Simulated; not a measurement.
# HoHgF4: one candidate of a structure search, part 3 of 4

Aim: relax a trial structure of HoHgF4 and see where it ends.

DFT PBE, scalar-relativistic, plane waves, PAW; 4f electrons in the core of a trivalent norm-conserving potential. The steps go on from the part before.

## (4) Relaxation on the finer mesh

The end of the coarse run is made exact in the group found at a tolerance of 0.06 Å and reduced to its primitive cell.

File input.yaml:

```yaml
crystal:
  lattice:
    - [4.0481593941, -4.2710930559, 0.0]
    - [4.0481593941, 4.2710930559, 0.0]
    - [0.0, 0.0, 3.4776490139]
  atoms:
    - { symbol: Ho, position: [0.0, 0.0, 0.0] }
    - { symbol: Hg, position: [0.5, 0.5, 0.5] }
    - { symbol: F, position: [0.7357676417, 0.7357676417, 0.0] }
    - { symbol: F, position: [0.8425341703, 0.1574658297, 0.5] }
    - { symbol: F, position: [0.1574658297, 0.8425341703, 0.5] }
    - { symbol: F, position: [0.2642323583, 0.2642323583, 0.0] }
basis:
  ecutwfc: 690
kpoints:
  mp_grid: { grid: [6, 6, 12] }
hamiltonian:
  xc: pbe
  pseudopotentials:
    kind: paw
    paw: { Ho: "pseudopotentials/pbe/nc/lanthanide_3plus/Ho.nc.paw" }
scf:
  occupations: { method: gaussian, width: 0.1 }
output:
  forces: true
  stress: true
  eigenvalues: true
  write_density: true
  write_potential: true
  elf: true
  volumetric_format: npy
relax:
  adjacent_minimum: "off"
  f_tol: 0.01
  max_steps: 80
  cell: { stress_tol: 0.05 }
```

Started as:

```console
$ dft run input.yaml --threads 1 --pin off --max-ram 2560MiB --backend cpu --events-out ev --progress --plain --runs-dir out
```

Output:

```text
Warning: RAYON_NUM_THREADS=1 ignored (pool sized by the plan → 1); use --threads N
Ho: read from a norm-conserving record beside PAW files; such a site has no one-centre terms, and under a hybrid no exact exchange with its core (scaled_semilocal), whatever hamiltonian.pseudopotentials.frozen_core_exchange says
Engine: dft, x86_64-unknown-linux-gnu
Pseudopotentials: kind: paw
Pseudopotential: Ho, nc, valence charge 11, recommended cutoff 680.284656 eV (normal), <dir>
Pseudopotential: Hg, paw, valence charge 20, recommended cutoff 420 eV (normal), Hg.paw
Pseudopotential: F, paw, valence charge 7, recommended cutoff 420 eV (normal), F.paw
Functional definition: PBE
  parameter kappa = 0.804
  parameter beta = 0.06672455060314922
  exchange = pbe_x(kappa = kappa, mu = beta*pi^2/3)
  correlation = pbe_c(beta = beta)
Crystal: 6 atoms, lattice volume = 120.258 Å³
Basis set: ecut = 690 eV, 5009 PW (Γ), exchange–correlation on 108×108×60 points (8 copies of the dense FFT grid, shifted against one another)
Bands: 36, of which v1, the nominal top of the filled ones, is band 30 counted from 1 (29 counted from 0)
Symmetry: 8 space group operations
Space group: Cmmm (ITA 65), of the structure as read, at distance tolerance 4.9e-5 Å
k-points: 91 of 432
Non-local potential: Ho, projectors of the file, l = 0: 2, l = 1: 2, l = 2: 2, l = 3: 1
Non-local potential: Hg, projectors of the file, l = 0: 3, l = 1: 2, l = 2: 2, l = 3: 1
Non-local potential: F, projectors of the file, l = 0: 2, l = 1: 2, l = 2: 1
PAW form: soft (Blöchl's): semilocal exchange-correlation on the pseudo side does not see the compensation charge
PAW one-centre angular grid: Hg, 590 points (default); XC on 64 Gauss nodes
PAW one-centre angular grid: F, 110 points (default); XC on 64 Gauss nodes
Initial density: superposition of atomic densities (chi_scale 0.1, normalization cell, long waves kept (reshape's long-wave potential 0.20 eV rms))
Initial wavefunctions: pseudopotential atomic-orbital guess
Functional: x = pbe(κ = 0.804, μ = 0.2195149727645171), c = pbe(β = 0.06672455060314922)
SCF iter   1: F=—  HF=-18262.648498 eV  |F-HF|=—  |Δ(HF+E_count)|=         —  Δρ=1.50e-1  dr2=2.75e1  ethr=3.10e-3  ⟨swp⟩=6.3  Hψ=13528  notcnv=0
preconditioner: auto → LDOS  [metal: Δε(μ)=0.009 eV  Ē_g=14.838 eV  σ=0.100 eV  W_gap=0.05  n_scr=34 (ndim 8)  ℏωp=23.7 eV  f_vac=0.191  D(μ)=2.70/eV (n_scr^D=10)  β→1.0]
SCF iter   2: F=—  HF=-18257.448132 eV  |F-HF|=—  |Δ(HF+E_count)|=    5.20e0  Δρ=1.02e-1  dr2=7.91e0  ethr=3.10e-3  ⟨swp⟩=4.4  Hψ=9769  notcnv=0  defer=127
SCF iter   3: F=—  HF=-18255.161374 eV  |F-HF|=—  |Δ(HF+E_count)|=    2.29e0  Δρ=3.43e-2  dr2=1.32e0  ethr=3.10e-3  ⟨swp⟩=3.5  Hψ=8396  notcnv=0  defer=103
SCF iter   4: F=—  HF=-18254.907803 eV  |F-HF|=—  |Δ(HF+E_count)|=   2.54e-1  Δρ=1.68e-2  dr2=3.43e-1  ethr=2.24e-3  ⟨swp⟩=2.3  Hψ=6323  notcnv=0  defer=102
SCF iter   5: F=—  HF=-18254.826892 eV  |F-HF|=—  |Δ(HF+E_count)|=   8.09e-2  Δρ=6.90e-3  dr2=4.55e-2  ethr=5.81e-4  ⟨swp⟩=2.1  Hψ=6380  notcnv=0  defer=103
SCF iter   6: F=—  HF=-18254.814521 eV  |F-HF|=—  |Δ(HF+E_count)|=   1.24e-2  Δρ=1.42e-3  dr2=1.74e-3  ethr=7.71e-5  ⟨swp⟩=2.4  Hψ=5842  notcnv=0  defer=103
SCF iter   7: F=—  HF=-18254.814483 eV  |F-HF|=—  |Δ(HF+E_count)|=   3.80e-5  Δρ=4.21e-4  dr2=1.56e-4  ethr=2.95e-6  ⟨swp⟩=2.9  Hψ=6091  notcnv=0  defer=103
SCF iter   8: F=—  HF=-18254.814477 eV  |F-HF|=—  |Δ(HF+E_count)|=   5.35e-6  Δρ=1.09e-4  dr2=8.46e-6  ethr=2.64e-7  ⟨swp⟩=2.7  Hψ=5459  notcnv=0  defer=103
SCF iter   9: F=—  HF=-18254.814627 eV  |F-HF|=—  |Δ(HF+E_count)|=   1.50e-4  Δρ=2.48e-5  dr2=5.66e-7  ethr=1.43e-8  ⟨swp⟩=2.5  Hψ=5397  notcnv=0  defer=103
SCF iter  10: F=-18254.814628 eV  HF=-18254.814628 eV  |F-HF|=9.06e-9  |Δ(HF+E_count)|=   5.81e-7  Δρ=2.99e-6  dr2=1.19e-8  ethr=1.69e-10  ⟨swp⟩=19.8  Hψ=30460  notcnv=0
SCF 1 converged in 10 iterations: F = -18254.814628 eV  dr2 = 1.19e-8
relax step   1: F+E_penalty+E_count = -18254.81462764 eV  Δ(F+E_penalty+E_count) = +0.000e0 eV  max|allowed force component| = 2.234e-2 eV/Å  Δτ_max = 0.0000 Å  P = +0.226 GPa  Ω = 120.258 Å³  (10 SCF iters, dr2 threshold 1.00e-7 eV, accepted)
Crystal: 6 atoms, lattice volume = 121.603 Å³
Basis set: ecut = 690 eV, 5033 PW (Γ), exchange–correlation on 108×108×60 points (8 copies of the dense FFT grid, shifted against one another)
Initial density: handed on by an earlier stage of this run
Initial wavefunctions: those handed on with the density
iter 1 solved again at ethr=4.13e-6 eV; its pass at ethr=3.10e-3 eV (dr2=2.44e-3 eV) is discarded
SCF iter   1: F=—  HF=-18254.816639 eV  |F-HF|=—  |Δ(HF+E_count)|=         —  Δρ=1.47e-3  dr2=2.37e-3  ethr=4.13e-6  ⟨swp⟩=2.1  Hψ=18915  notcnv=0
preconditioner: auto → LDOS  [metal: Δε(μ)=0.033 eV  Ē_g=15.050 eV  σ=0.100 eV  W_gap=0.18  n_scr=34 (ndim 8)  ℏωp=23.6 eV  f_vac=0.268  D(μ)=1.20/eV (n_scr^D=4)  β→1.0]
SCF iter   2: F=—  HF=-18254.816239 eV  |F-HF|=—  |Δ(HF+E_count)|=   4.00e-4  Δρ=1.16e-3  dr2=1.40e-3  ethr=4.02e-6  ⟨swp⟩=3.0  Hψ=6006  notcnv=0
SCF iter   3: F=—  HF=-18254.815846 eV  |F-HF|=—  |Δ(HF+E_count)|=   3.93e-4  Δρ=5.09e-4  dr2=2.31e-4  ethr=2.37e-6  ⟨swp⟩=2.5  Hψ=5523  notcnv=0
SCF iter   4: F=—  HF=-18254.815938 eV  |F-HF|=—  |Δ(HF+E_count)|=   9.26e-5  Δρ=1.60e-4  dr2=3.48e-5  ethr=3.92e-7  ⟨swp⟩=2.6  Hψ=5347  notcnv=0
SCF iter   5: F=—  HF=-18254.815930 eV  |F-HF|=—  |Δ(HF+E_count)|=   8.20e-6  Δρ=5.41e-5  dr2=2.64e-6  ethr=5.89e-8  ⟨swp⟩=2.1  Hψ=5179  notcnv=0
SCF iter   6: F=-18254.815930 eV  HF=-18254.815930 eV  |F-HF|=1.38e-7  |Δ(HF+E_count)|=   2.58e-7  Δρ=1.46e-5  dr2=2.23e-7  ethr=4.27e-10  ⟨swp⟩=11.2  Hψ=29790  notcnv=0
SCF 2 converged in 6 iterations: F = -18254.815930 eV  dr2 = 2.23e-7
relax step   2: F+E_penalty+E_count = -18254.81592965 eV  Δ(F+E_penalty+E_count) = -1.302e-3 eV  max|allowed force component| = 2.055e-2 eV/Å  Δτ_max = 0.0110 Å  P = -0.009 GPa  Ω = 121.603 Å³  energy of the carried Pulay correction = -4.523e-5 eV  (6 SCF iters, dr2 threshold 2.52e-7 eV, accepted)
Crystal: 6 atoms, lattice volume = 121.956 Å³
Basis set: ecut = 690 eV, 5061 PW (Γ), exchange–correlation on 108×108×60 points (8 copies of the dense FFT grid, shifted against one another)
iter 1 solved again at ethr=5.35e-7 eV; its pass at ethr=3.10e-3 eV (dr2=3.16e-4 eV) is discarded
SCF iter   1: F=—  HF=-18254.816239 eV  |F-HF|=—  |Δ(HF+E_count)|=         —  Δρ=3.97e-4  dr2=1.51e-4  ethr=5.35e-7  ⟨swp⟩=3.6  Hψ=19064  notcnv=0
preconditioner: auto → LDOS  [metal: Δε(μ)=0.036 eV  Ē_g=15.043 eV  σ=0.100 eV  W_gap=0.20  n_scr=34 (ndim 8)  ℏωp=23.5 eV  f_vac=0.268  D(μ)=1.20/eV (n_scr^D=4)  β→1.0]
SCF iter   2: F=—  HF=-18254.816228 eV  |F-HF|=—  |Δ(HF+E_count)|=   1.09e-5  Δρ=2.68e-4  dr2=6.46e-5  ethr=2.56e-7  ⟨swp⟩=3.0  Hψ=6388  notcnv=0
SCF iter   3: F=—  HF=-18254.816246 eV  |F-HF|=—  |Δ(HF+E_count)|=   1.72e-5  Δρ=1.54e-4  dr2=1.91e-5  ethr=1.09e-7  ⟨swp⟩=2.7  Hψ=5636  notcnv=0
SCF iter   4: F=—  HF=-18254.816360 eV  |F-HF|=—  |Δ(HF+E_count)|=   1.14e-4  Δρ=4.10e-5  dr2=2.21e-6  ethr=3.24e-8  ⟨swp⟩=2.1  Hψ=5008  notcnv=0
SCF iter   5: F=—  HF=-18254.816359 eV  |F-HF|=—  |Δ(HF+E_count)|=   4.65e-7  Δρ=1.62e-5  dr2=2.69e-7  ethr=3.75e-9  ⟨swp⟩=2.0  Hψ=5132  notcnv=0
SCF iter   6: F=-18254.816359 eV  HF=-18254.816359 eV  |F-HF|=1.35e-8  |Δ(HF+E_count)|=   4.43e-8  Δρ=3.70e-6  dr2=1.91e-8  ethr=9.44e-11  ⟨swp⟩=11.8  Hψ=26339  notcnv=0
SCF 3 converged in 6 iterations: F = -18254.816359 eV  dr2 = 1.91e-8
relax step   3: F+E_penalty+E_count = -18254.81635920 eV  Δ(F+E_penalty+E_count) = -4.296e-4 eV  max|allowed force component| = 1.316e-2 eV/Å  Δτ_max = 0.0018 Å  P = -0.035 GPa  Ω = 121.956 Å³  energy of the carried Pulay correction = -5.699e-5 eV  (6 SCF iters, dr2 threshold 5.57e-8 eV, accepted)
Crystal: 6 atoms, lattice volume = 122.227 Å³
Basis set: ecut = 690 eV, 5065 PW (Γ), exchange–correlation on 108×108×60 points (8 copies of the dense FFT grid, shifted against one another)
iter 1 solved again at ethr=4.81e-7 eV; its pass at ethr=3.10e-3 eV (dr2=2.84e-4 eV) is discarded
SCF iter   1: F=—  HF=-18254.816410 eV  |F-HF|=—  |Δ(HF+E_count)|=         —  Δρ=5.48e-4  dr2=1.77e-4  ethr=4.81e-7  ⟨swp⟩=3.4  Hψ=18874  notcnv=0
preconditioner: auto → LDOS  [metal: Δε(μ)=0.037 eV  Ē_g=15.044 eV  σ=0.100 eV  W_gap=0.21  n_scr=34 (ndim 8)  ℏωp=23.5 eV  f_vac=0.269  D(μ)=1.19/eV (n_scr^D=4)  β→1.0]
SCF iter   2: F=—  HF=-18254.816391 eV  |F-HF|=—  |Δ(HF+E_count)|=   1.87e-5  Δρ=3.24e-4  dr2=8.42e-5  ethr=2.99e-7  ⟨swp⟩=2.5  Hψ=5540  notcnv=0
SCF iter   3: F=—  HF=-18254.816402 eV  |F-HF|=—  |Δ(HF+E_count)|=   1.06e-5  Δρ=1.45e-4  dr2=1.52e-5  ethr=1.43e-7  ⟨swp⟩=2.6  Hψ=5614  notcnv=0
SCF iter   4: F=—  HF=-18254.816404 eV  |F-HF|=—  |Δ(HF+E_count)|=   2.55e-6  Δρ=2.19e-5  dr2=5.48e-7  ethr=2.58e-8  ⟨swp⟩=2.7  Hψ=5478  notcnv=0
SCF iter   5: F=—  HF=-18254.816513 eV  |F-HF|=—  |Δ(HF+E_count)|=   1.08e-4  Δρ=8.42e-6  dr2=7.34e-8  ethr=9.29e-10  ⟨swp⟩=2.6  Hψ=5524  notcnv=0
SCF iter   6: F=—  HF=-18254.816513 eV  |F-HF|=—  |Δ(HF+E_count)|=   6.36e-9  Δρ=3.52e-6  dr2=1.73e-8  ethr=2.52e-11  ⟨swp⟩=10.5  Hψ=24193  notcnv=0
SCF iter   7: F=-18254.816513 eV  HF=-18254.816513 eV  |F-HF|=8.08e-10  |Δ(HF+E_count)|=   2.42e-9  Δρ=1.12e-6  dr2=1.14e-9  ethr=2.52e-11  ⟨swp⟩=9.0  Hψ=21258  notcnv=0
SCF 4 converged in 7 iterations: F = -18254.816513 eV  dr2 = 1.14e-9
relax step   4: F+E_penalty+E_count = -18254.81651278 eV  Δ(F+E_penalty+E_count) = -1.536e-4 eV  max|allowed force component| = 6.041e-3 eV/Å  Δτ_max = 0.0052 Å  P = +0.003 GPa  Ω = 122.227 Å³  energy of the carried Pulay correction = -6.602e-5 eV  (7 SCF iters, dr2 threshold 1.49e-8 eV, accepted)
Initial wavefunctions: pseudopotential atomic-orbital guess (no wavefunctions were taken with the density)
iter 1 solved again at ethr=2.28e-7 eV; its pass at ethr=3.10e-3 eV (dr2=1.34e-4 eV) is discarded
SCF iter   1: F=—  HF=-18254.816050 eV  |F-HF|=—  |Δ(HF+E_count)|=         —  Δρ=5.76e-5  dr2=6.62e-8  ethr=2.28e-7  ⟨swp⟩=4.4  Hψ=24068  notcnv=0
eigensolver tolerance schedule: the retry pair's looser diagonalisation over-reported the residual by 2028.04 of it (diagonalisation noise at 0.17 of the residual, at the tolerance the schedule requests for it); recorded, not acted on — ethr = c·dr2/N_el stays at c = 1.0e-1
preconditioner: auto → LDOS  [metal: Δε(μ)=0.037 eV  Ē_g=15.042 eV  σ=0.100 eV  W_gap=0.21  n_scr=34 (ndim 8)  ℏωp=23.5 eV  f_vac=0.269  D(μ)=1.19/eV (n_scr^D=4)  β→1.0]
SCF iter   2: F=—  HF=-18254.816582 eV  |F-HF|=—  |Δ(HF+E_count)|=   5.32e-4  Δρ=6.66e-6  dr2=3.74e-8  ethr=1.12e-10  ⟨swp⟩=4.0  Hψ=9061  notcnv=0
SCF iter   3: F=—  HF=-18254.816581 eV  |F-HF|=—  |Δ(HF+E_count)|=   2.67e-7  Δρ=5.06e-6  dr2=1.72e-8  ethr=6.33e-11  ⟨swp⟩=2.9  Hψ=5673  notcnv=0
SCF iter   4: F=—  HF=-18254.816581 eV  |F-HF|=—  |Δ(HF+E_count)|=   2.38e-7  Δρ=1.68e-6  dr2=2.26e-9  ethr=2.92e-11  ⟨swp⟩=2.0  Hψ=5139  notcnv=0
SCF iter   5: F=—  HF=-18254.816582 eV  |F-HF|=—  |Δ(HF+E_count)|=   2.73e-8  Δρ=4.49e-7  dr2=1.54e-10  ethr=3.83e-12  ⟨swp⟩=2.5  Hψ=5231  notcnv=0
SCF iter   6: F=-18254.816582 eV  HF=-18254.816582 eV  |F-HF|=2.55e-11  |Δ(HF+E_count)|=   1.66e-9  Δρ=8.00e-8  dr2=4.10e-12  ethr=1.00e-12  ⟨swp⟩=9.2  Hψ=19388  notcnv=0
SCF 5 converged in 6 iterations: F = -18254.816582 eV  dr2 = 4.10e-12
relax step   5: F+E_penalty+E_count = -18254.81658152 eV  Δ(F+E_penalty+E_count) = -6.874e-5 eV  max|allowed force component| = 6.035e-3 eV/Å  Δτ_max = 0.0000 Å  P = +0.003 GPa  Ω = 122.227 Å³  stress off target by 1.04e-2 GPa  SCF on the basis re-selected at this cell (its energy is not comparable with the rows above)  (6 SCF iters)
basis re-selected at this cell: Δ(F+E_penalty+E_count) = -6.874e-5 eV, ΔP = +0.001 GPa vs the last step (what re-selecting the basis moved, of the pressure what is left beyond the Pulay correction that the steps carried, after the strain that the cell walked since its last selection, with what the two solves' SCF thresholds leave and, on support functions, any second-order correction that the steps lacked; it is no measure of the basis error at this ecutwfc). This SCF's stress stands 1.04e-2 GPa from its target on what of the cell is left free (relax.cell.stress_tol is 5.00e-2 GPa) and its largest allowed force component is 6.03e-3 eV/Å (relax.f_tol is 1.00e-2 eV/Å): within both
SCF converged after 6 iterations
Free energy (F): -18254.816582 eV
Harris-Foulkes:  -18254.816582 eV  (|F-HF|=2.55e-11)
Internal energy: -18254.810622 eV  (E = F + TS)
E sigma→0 (E₀):  -18254.813602 eV
Entropy (-TS):   -0.005959 eV (-0.993 meV/atom)
Fermi energy:    4.336004 eV
--- Per-component energies (eV) ---
  E_band       = -907.843318
  E_kinetic    = 1722.500725
  E_local      = -7115.601029  (includes V_loc(G=0)·N_el)
  E_nonlocal   = 384.082197
  E_hartree    = 2840.837959
  E_xc         = -839.946725
  E_vxc        = -873.144706  (∫ρ·V_xc dr)
  E_paw        = -10747.750444  (= ΣΔE_a)
  E_vpaw       = -707.357113  (= ΣTr[D̂ρ^β])
  E_aug_tail   = 0.000856  (compensation charges beyond the density's cutoff)
  E_ewald      = -4498.934162
  E_smearing   = -0.005959  (= −TS)
  E_closure    = 0.000000  (closes the sum)
  Σ components = -18254.816582   (vs F -18254.816582, Δ=0.00e0)
--- Forces (eV/Å), atoms counted from 1 ---
  atom   1  Ho     0.00000000     0.00000000     0.00000000
  atom   2  Hg     0.00000000     0.00000000     0.00000000
  atom   3  F     -0.00603473    -0.00000000     0.00000000
  atom   4  F      0.00000000    -0.00406005     0.00000000
  atom   5  F      0.00000000     0.00406005    -0.00000000
  atom   6  F      0.00603473     0.00000000    -0.00000000
  max |Σ_I F_I| component: 8.67e-19 eV/Å
--- Stress (GPa, compression-positive) ---
        0.010373       0.000000       0.000000
        0.000000      -0.001831      -0.000000
        0.000000      -0.000000       0.001281
  P = ⅓ Tr σ = 0.0033 GPa (0.033 kbar)
--- Band table (eV; the first three rows and the last of 91) ---
  k-point 0: bands = ["-108.9216", "-57.4324", "-57.4174", "-57.3712", "-43.6116", "-20.0678", "-19.6700", "-18.8065", "-18.3808", "-17.9775", "-16.8106", "-16.4932", "-1.8739", "-1.6022", "-1.2398", "-1.1287", "-1.0685", "-0.8211", "-0.6976", "-0.0899", "-0.0852", "0.1233", "0.2133", "0.2727", "0.7489", "0.9118", "0.9312", "1.1716", "1.4073", "3.3170", "8.7392", "9.4352", "10.2412", "10.5236", "10.6354", "10.7052"]
  k-point 1: bands = ["-108.9216", "-57.4323", "-57.4178", "-57.3711", "-43.6096", "-20.0236", "-19.6670", "-19.1778", "-18.0098", "-17.9671", "-16.8825", "-16.4918", "-1.8155", "-1.5463", "-1.1927", "-1.1589", "-1.0514", "-0.8321", "-0.7219", "-0.1155", "-0.0734", "0.1097", "0.1662", "0.2891", "0.7059", "0.8477", "0.9473", "1.1531", "1.4331", "3.4364", "8.8206", "9.5100", "10.2050", "10.5277", "10.6092", "10.8667"]
  k-point 2: bands = ["-108.9216", "-57.4323", "-57.4190", "-57.3711", "-43.6042", "-19.8926", "-19.6606", "-19.6587", "-17.9662", "-17.5001", "-17.0885", "-16.4881", "-1.6590", "-1.3896", "-1.2306", "-1.0726", "-1.0046", "-0.8661", "-0.7708", "-0.2533", "-0.0242", "0.0194", "0.0984", "0.3238", "0.6500", "0.7155", "0.9894", "1.0984", "1.4889", "3.7454", "9.0226", "9.7325", "10.1043", "10.3473", "10.8655", "11.2131"]
  k-point 90: bands = ["-108.9215", "-57.4320", "-57.4237", "-57.3707", "-43.5820", "-20.6719", "-19.6265", "-18.7081", "-18.5693", "-17.9247", "-16.4727", "-16.4082", "-1.3809", "-1.2404", "-1.1460", "-1.1159", "-0.8357", "-0.7974", "-0.7826", "-0.5809", "-0.0684", "-0.0655", "0.0562", "0.3837", "0.7729", "0.7868", "0.8338", "1.0739", "1.6754", "5.2794", "8.8455", "9.7479", "9.7913", "10.2273", "10.3260", "11.9568"]
--- Relaxed structure (4 steps of the walk, 4 accepted, 1 SCFs on fresh bases) ---
  F+E_penalty+E_count = -18254.81658152 eV   max|allowed force component| = 6.035e-3 eV/Å   (the final SCF, on the basis selected at the relaxed cell)
  cell:  # Å, volume = 122.2270 Å³
    - [4.055728958137217, -4.338090566177784, 0.0]
    - [4.055728958137217, 4.338090566177784, 0.0]
    - [0.0, 0.0, 3.4735189117531142]
  atoms:
    - { symbol: Ho, position: [6.016281975986657e-20, -2.4452691874234504e-20, 0.0] }
    - { symbol: Hg, position: [0.5, 0.5, 0.5] }
    - { symbol: F, position: [0.7361052886943322, 0.7361052886943322, 0.0] }
    - { symbol: F, position: [0.8446372947436027, 0.15536270525639723, 0.5] }
    - { symbol: F, position: [0.15536270525639723, 0.8446372947436027, 0.5] }
    - { symbol: F, position: [0.26389471130566766, 0.26389471130566766, 0.0] }
```

Run time: 4.4 min. Hardware: 1 thread of Intel Xeon at 2.70GHz, shared host; peak memory 0.86 GiB.

Relaxation path:

```
step  E - E(step 1) (eV/cell)  largest force component (eV/Å)  pressure (GPa)  volume (Å³)
   1                   0.0000                          0.0223            0.23       120.26
   2                  -0.0013                          0.0206           -0.01       121.60
   3                  -0.0017                          0.0132           -0.03       121.96
   4                  -0.0019                          0.0060            0.00       122.23
   5                  -0.0020                          0.0060            0.00       122.23
```

Step 1 is the start. Step 5 repeats the geometry before it on a plane-wave basis chosen anew for that cell, so its energy need not be comparable with the rows above.

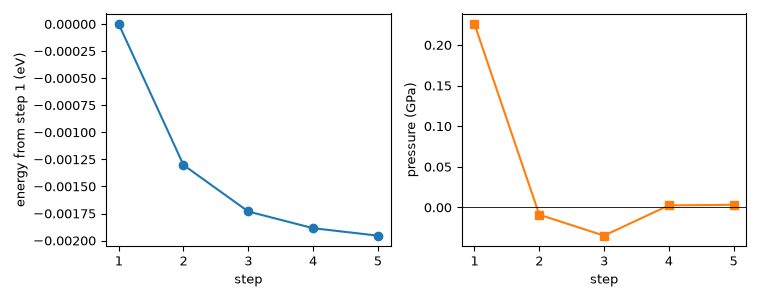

Energy and pressure along the relaxation.

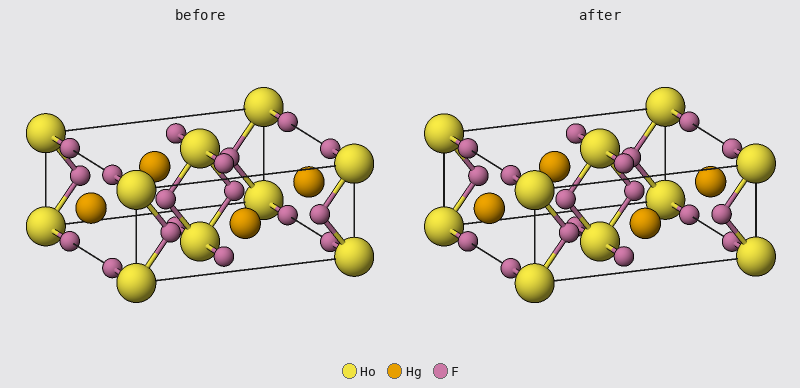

Before and after, at one scale. The change is too small to see at this scale.

Lengths and angles in the start's conventional setting:

|  | before | after | change |
| --- | --- | --- | --- |
| a (Å) | 8.096 | 8.111 | +0.2 % |
| b (Å) | 8.542 | 8.676 | +1.6 % |
| c (Å) | 3.478 | 3.474 | -0.1 % |
| volume (Å³/atom) | 20.04 | 20.37 | +1.6 % |
| shortest distance (Å) | 2.139 | 2.141 | +0.1 % |
| space group (0.01 Å) | Cmmm | Cmmm | same |

Forces and stress were held to the start's 8 operations: a distortion of lower symmetry was not tested.

Axes a, b and c in the maps are those of this run's conventional cell (a, b, c = 8.111, 8.676, 3.474 Å).

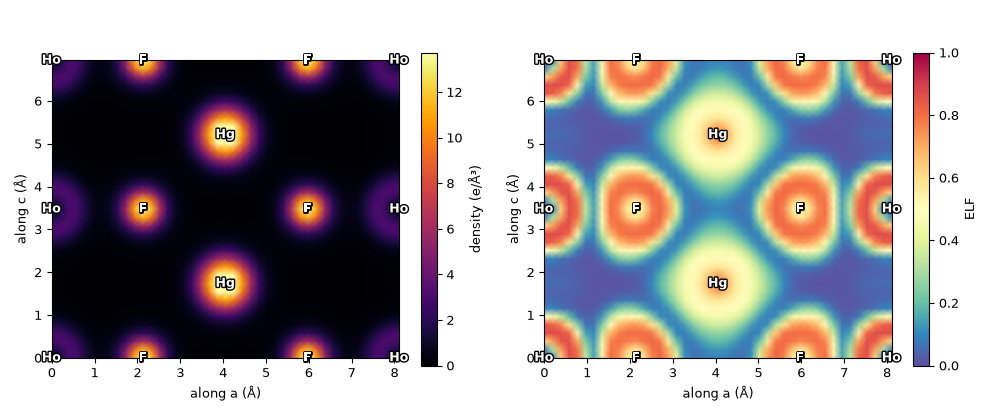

Density (left) and ELF (right) in a lattice plane of the grid's cell (edges 8.11 and 3.47 Å, at 0.000 of the third edge), which holds Ho and Hg and F. Only atoms in the plane are labelled; the density scale stops at 13.73 e/Å³. Both are smooth fields of the valence electrons: close to the nuclei they are not physical.

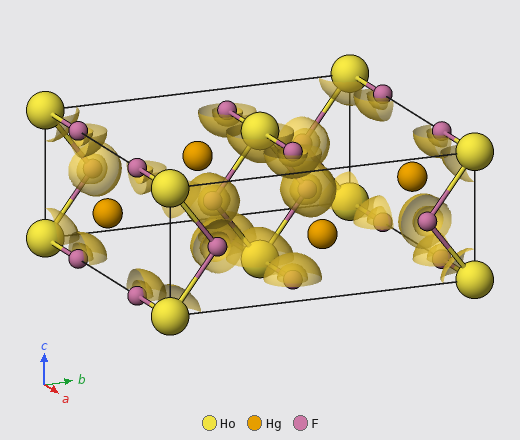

Surface of ELF = 0.77, drawn in one cell.

Maxima of ELF outside the ion cores: 0.83 in the shell around F, 0.6 Å from F.

[end of part 3 of 4]
